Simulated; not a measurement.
# CaHg: vibrational heat capacity

CaHg, cubic, space group Pm3̄m (No. 221), with a = 3.653 Å. The phonons behind the curve were computed with LDA by density-functional perturbation theory on 3 × 3 × 3 wavevectors (a plane-wave cutoff of 420 eV and 12 × 12 × 12 k-points), at the computed lattice constants.

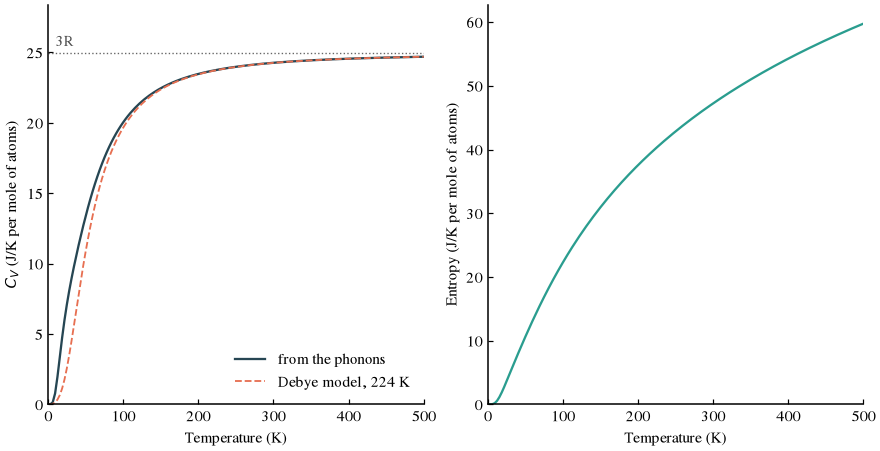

At 300 K the heat capacity is 24.3 J/K per mole of atoms, 97 % of the classical 3R = 24.9. It passes half of the classical value at 46 K. The highest phonon frequency is 191 cm⁻¹, which corresponds to 275 K: far below that temperature the stiffest modes are hardly excited. The dashed line is a Debye model with 224 K, taken from the second moment of the spectrum. It departs most near 28 K, where it is 4.6 J/K lower than the sum over the computed modes. The vibrational entropy at 300 K is 47.2 J/K per mole of atoms. The calculation is harmonic and at constant volume, so a measured heat capacity at constant pressure lies somewhat higher at high temperature.

The structure is taken as given: this run doesn't tell whether it is the form that the compound takes at room conditions.

Cost of the run (DFPT phonons, LDA, CaHg, 2 atoms, k-mesh 12×12×12, cutoff 420 eV, q-mesh 3×3×3): 97 s of wall time on 2 threads of AMD EPYC 9R45 (Zen 5), shared host.
